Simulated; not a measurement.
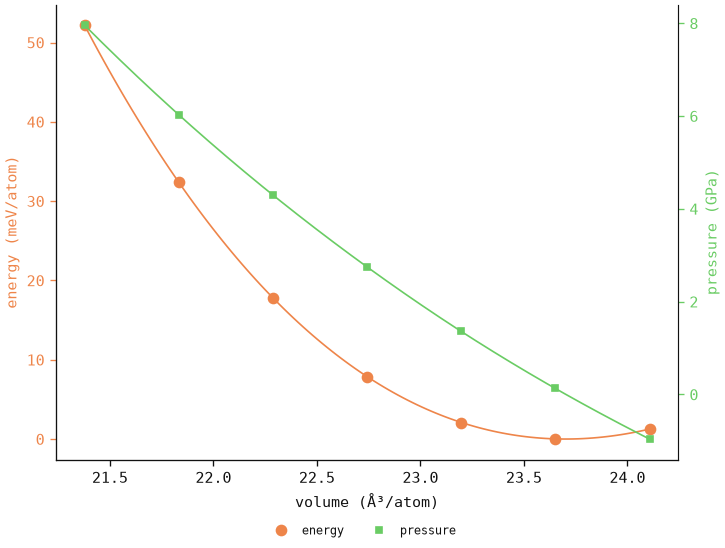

The figure shows the energy and pressure against volume for GaAs, space group P6_3mc (No. 186).

Cell as given: a = 3.994 Å, b = 3.994 Å, c = 6.586 Å, α = 90.00°, β = 90.00°, γ = 120.00°; 4 atoms.

How it was computed, with an electronic-structure code: all-electron LAPW DFT, no spin polarisation; energies at scaled volumes of the given cell, shape and fractions fixed, counted from the fit's minimum, third-order Birch-Murnaghan fit. Level: PBE.

| setting | value |
| --- | --- |
| k mesh | 8×8×4 |
| occupations | Fermi–Dirac |
| smearing width | 0.05 eV |
| potentials | all electron LAPW, scalar relativistic |
| program settings | basis error eV/atom 0.001 |

Give the fitted equation-of-state parameters.

A third-order Birch–Murnaghan fit gives V0 = 23.70 Å³/atom, B0 = 60 GPa and B′ = 4.8.

What does the pressure do across the range?

It falls from 7.96 GPa at volume 21.38 Å³/atom to −0.96 GPa at 24.11 Å³/atom, and changes sign near 23.71 Å³/atom.

Keep in mind: shape and atomic fractions are frozen while scaling, which makes layered, chain and framework solids too stiff.

Time and hardware: the PBE equation of state behind this (4 atoms in its input) took 7.6 min (wall time) on 2 threads of Intel Xeon at 2.5 GHz (Skylake/Cascade Lake). The host was shared, and the program was a development build.
